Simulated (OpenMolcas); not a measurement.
Pr⁴⁺: multiconfigurational calculation

- system: Pr⁴⁺, among 6 point charges of −1.5 e at 2.81 Å, trigonal prism (D3h), axial distortion 1.06, whose field is part of the energies.
- method: state-averaged CASSCF, active space 1 electron in the shell 4f, basis ANO-RCC-VDZP, DKH2 scalar Hamiltonian, spin-orbit coupling by RASSI with atomic mean-field integrals (OpenMolcas)

## The program's output (extracts)
```
--- SEWARD ---
Basis set label: PR.ANO-RCC...7S6P4D2F1G.

      Electronic valence basis set:
      ------------------
      Associated Effective Charge  59.000000 au
      Associated Actual Charge     59.000000 au
      Nuclear Model: Point charge

      Shell  nPrim  nBasis  Cartesian Spherical Contaminant
         s      25       7        X
         p      22       6        X
         d      15       4                 X
         f      11       2                 X
         g       4       1                 X
                  Relativistic Douglas-Kroll-Hess integrals:
                    - DKH order of Hamiltonian: 2
                    - DKH order of Properties : 0
                  Atomic mean-field integrals
--- RASSCF ---
Wave function specifications:
      -----------------------------

      Number of closed shell electrons          54
      Number of electrons in active shells       1
      Max number of holes in RAS1 space          0
      Max nr of electrons in RAS3 space          0
      Number of inactive orbitals               27
      Number of active orbitals                  7
      Number of secondary orbitals              34
      Spin quantum number                      0.5
      State symmetry                             1
Orbital specifications:
      -----------------------

      Symmetry species                           1
                                                 a
      Frozen orbitals                            0
      Inactive orbitals                         27
      Active orbitals                            7
      RAS1 orbitals                              0
      RAS2 orbitals                              7
      RAS3 orbitals                              0
      Secondary orbitals                        34
      Deleted orbitals                           0
      Number of basis functions                 68
      Number of CSFs                             7
      Number of root(s) required                 7
      Iter CI   SX   CI       RASSCF       Energy    max ROT     max BLB   max BLB  Level Ln srch  Step   QN
          iter iter root      energy       change     param      element    value   shift minimum  type update
 Nr of preliminary CI iterations:   1
      Total energies have been shifted. Add                -9000.00 au
        1   1    8    0  -233.57710223    0.00E+00  -1.76E-01*  27  42 1 -4.56E-01*  0.02   0.00    SX    NO
        2   1    7    0  -233.87318704   -2.96E-01*  5.58E-02   21  50 1  8.84E-02*  0.34   0.00    SX    NO
        3   1    6    0  -233.88321075   -1.00E-02* -1.08E-02   27  39 1  1.55E-02*  0.29   0.00    SX    NO
        4   1    6    0  -233.88370284   -4.92E-04* -2.92E-03   21  50 1  3.90E-03*  0.30   0.00    SX    NO
        5   1    5    0  -233.88373204   -2.92E-05* -1.14E-03   27  39 1  9.53E-04*  0.30   0.96    QN   YES
        6   1    5    0  -233.88373448   -2.44E-06* -4.91E-04   26  43 1 -3.00E-04*  0.30   1.18    QN   YES
        7   1    4    0  -233.88373469   -2.13E-07*  2.21E-04   27  39 1 -8.81E-05   0.30   0.93    QN   YES
        8   1    4    0  -233.88373473   -3.40E-08* -2.41E-05   27  39 1 -4.28E-05   0.30   1.19    QN   YES
        9   1    4    0  -233.88373473   -4.17E-09  -1.19E-05   27  31 1 -1.27E-05   0.30   1.14    QN   YES
      Convergence after  9 iterations
       10   1    4    0  -233.88373473   -3.71E-10  -1.19E-05   27  31 1 -5.46E-06   0.30   1.14    QN   YES
      Natural orbitals and occupation numbers for root  1
      sym 1:   1.000000   0.000000   0.000000  -0.000000   0.000000   0.000000   0.000000
      Natural orbitals and occupation numbers for root  2
      sym 1:   0.000000   0.000000  -0.000000   0.000000  -0.000000  -0.000000   1.000000
      Natural orbitals and occupation numbers for root  3
      sym 1:  -0.000000  -0.000000   0.000000   1.000000   0.000000   0.000000  -0.000000
::    RASSCF root number  1 Total energy:  -9233.88466398
::    RASSCF root number  2 Total energy:  -9233.88461093
::    RASSCF root number  3 Total energy:  -9233.88346454
::    RASSCF root number  4 Total energy:  -9233.88336415
::    RASSCF root number  5 Total energy:  -9233.88336415
::    RASSCF root number  6 Total energy:  -9233.88333769
::    RASSCF root number  7 Total energy:  -9233.88333769
--- RASSI ---
SPIN-FREE ENERGIES:
  (Shifted by EMIN (a.u.) =      -9233.8846639787)

 SF State       Relative EMIN(au)   Rel lowest level(eV)    D:o, cm**(-1)      L_eff

     1             0.0000000000        0.0000000000              0.0000         3.0
     2             0.0000530525        0.0014436311             11.6437         3.0
     3             0.0011994388        0.0326383936            263.2464         3.0
     4             0.0012998258        0.0353700624            285.2788         3.0
     5             0.0012998258        0.0353700624            285.2788         3.0
     6             0.0013262878        0.0360901299            291.0865         3.0
     7             0.0013262878        0.0360901299            291.0865         3.0
     Dipole printing threshold changed to   1.00000000E+00

++ Dipole transition strengths (spin-free states):
   -----------------------------------------------
     for osc. strength at least  1.00000000E+00

  ( Max oscillator strength is only    2.5905760621618214E-009 )
--
Eigenvalues of complex Hamiltonian:
   -----------------------------------
  (Shifted by EMIN (a.u.) =      -9233.8846639787)

 SO State       Relative EMIN(au)   Rel lowest level(eV)    D:o, cm**(-1)     J-value

     1            -0.0079812838        0.0000000000              0.0000         1.2
     2            -0.0079812838        0.0000000000              0.0000         1.2
     3            -0.0069317402        0.0285595345            230.3482         2.5
     4            -0.0069317402        0.0285595345            230.3482         2.5
     5            -0.0068695945        0.0302506070            243.9876         2.1
     6            -0.0068695945        0.0302506070            243.9876         2.1
     7             0.0061602816        0.3848115974           3103.7148         1.4
     8             0.0061602816        0.3848115974           3103.7148         1.4
     9             0.0072945126        0.4156755942           3352.6498         2.6
    10             0.0072945126        0.4156755942           3352.6498         2.6
    11             0.0073830991        0.4180861569           3372.0923         3.5
    12             0.0073830991        0.4180861569           3372.0923         3.5
    13             0.0074494437        0.4198914846           3386.6532         3.2
    14             0.0074494437        0.4198914846           3386.6532         3.2
Weights of the five most important spin-orbit-free states for each spin-orbit state.

 SO State  Total energy (au)           Spin-free states, spin, and weights
 -------------------------------------------------------------------------------------------------------
    1        -0.007981       1 0.5  0.4403    2 0.5  0.4370    6 0.5  0.0613    7 0.5  0.0613    3 0.5  0.0000
    2        -0.007981       1 0.5  0.4403    2 0.5  0.4370    6 0.5  0.0613    7 0.5  0.0613    3 0.5  0.0000
    3        -0.006932       3 0.5  0.4320    4 0.5  0.2840    5 0.5  0.2840    6 0.5  0.0000    7 0.5  0.0000
    4        -0.006932       3 0.5  0.4320    4 0.5  0.2840    5 0.5  0.2840    6 0.5  0.0000    7 0.5  0.0000
    5        -0.006870       7 0.5  0.3568    6 0.5  0.3568    5 0.5  0.1432    4 0.5  0.1432    3 0.5  0.0000
    6        -0.006870       7 0.5  0.3568    6 0.5  0.3568    5 0.5  0.1432    4 0.5  0.1432    3 0.5  0.0000
    7         0.006160       1 0.5  0.5012    2 0.5  0.4988    6 0.5  0.0000    7 0.5  0.0000    5 0.5  0.0000
    8         0.006160       1 0.5  0.5012    2 0.5  0.4988    6 0.5  0.0000    7 0.5  0.0000    5 0.5  0.0000
    9         0.007295       6 0.5  0.4386    7 0.5  0.4386    2 0.5  0.0642    1 0.5  0.0585    3 0.5  0.0000
   10         0.007295       6 0.5  0.4386    7 0.5  0.4386    2 0.5  0.0642    1 0.5  0.0585    3 0.5  0.0000
   11         0.007383       3 0.5  0.5680    4 0.5  0.2160    5 0.5  0.2160    7 0.5  0.0000    6 0.5  0.0000
   12         0.007383       3 0.5  0.5680    4 0.5  0.2160    5 0.5  0.2160    7 0.5  0.0000    6 0.5  0.0000
```

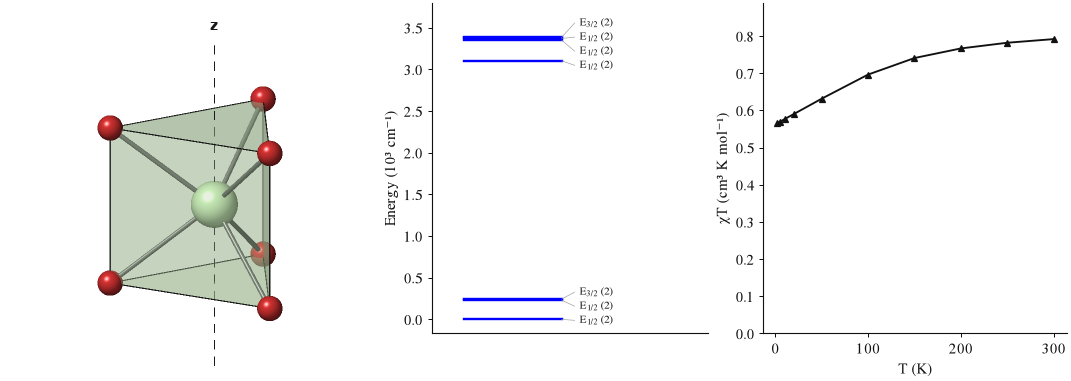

Figure 1. Pr⁴⁺ (4f) among 6 point charges of −1.5 e at 2.81 Å, arranged as: trigonal prism (D3h), axial distortion 1.06, with its levels and susceptibility. Labels give the representation in O, Td, D4 or D3 as the site allows (double group for half-integer spin) where it could be assigned and, in brackets, the degeneracy; spin-free states, where drawn, share the zero of the spin-orbit levels. Powder susceptibility by Van Vleck's formula. The ground level is E₁/₂, a Kramers doublet, 100 % from states of spin multiplicity 2, effective J = 2.50, with |mJ| = 5/2 the largest share (100 %). Its principal g values are 0.00, 0.00 and 4.24, easy-axis. The next level lies at 230 cm⁻¹ (E₁/₂). The lowest J multiplet spreads over 244 cm⁻¹. χT is 0.566 cm³ K mol⁻¹ at 2 K and 0.792 at 300 K, an effective moment of 2.52 μB.

## Input file
```
&GATEWAY
Coord
1

Pr 0.0 0.0 0.0
Basis=ANO-RCC-VDZP
Group=NoSym
NoMove
AngMom=0.0 0.0 0.0
AMFI
XField
6 Angstrom 0
2.215698 0.000000 1.728230 -1.500000
-1.107849 1.918851 1.728230 -1.500000
-1.107849 -1.918851 1.728230 -1.500000
2.215698 0.000000 -1.728230 -1.500000
-1.107849 1.918851 -1.728230 -1.500000
-1.107849 -1.918851 -1.728230 -1.500000
&SEWARD
&RASSCF
FileOrb=start.orb
Symmetry=1
Spin=2
nActEl=1 0 0
Inactive=27
Ras2=7
CIRoot=7 7 1
SDav=7
CIMx=300
Iter=120 100
PrWF=0.3
OrbListing=Nothing
MaxOrb=0
>>> COPY $Project.JobIph JOB001
&RASSI
NrOfJobIphs=1 7
1 2 3 4 5 6 7
IphNames
JOB001
EJob
SpinOrbit
DIPRint=1.0
SOCoupling=1000.0
Subsets=2
Property=9
'ANGMOM' 1 'ANGMOM' 2 'ANGMOM' 3 'MLTPL  1' 1 'MLTPL  1' 2 'MLTPL  1' 3
'AMFI' 1 'AMFI' 2 'AMFI' 3
SOProperty=3
'ANGMOM' 1 'ANGMOM' 2 'ANGMOM' 3
```

The file start.orb holds starting orbitals from an earlier step. A driver script formed the levels outside the program, from RASSI's spin-orbit matrix and the active-space energies, averaged over the components of each term or state.

Command:
```bash
OMP_NUM_THREADS=1 MOLCAS_MEM=2252 MOLCAS_PROJECT=a pymolcas a.inp > a.log  # once for each step of the input, in one work folder
```

## Summary

- outcome: converged
- energy of the lowest spin-free term: −9233.88466 hartree
- energy of the lowest spin-orbit level: −9233.89265 hartree
- largest spread among components of a term: 0.0 cm⁻¹
- hardware: 1 thread of Arm Neoverse V1, 24 GiB of memory available, shared host
- wall time: 2.8 s

## Remarks

Caveats: point charges have no covalency.
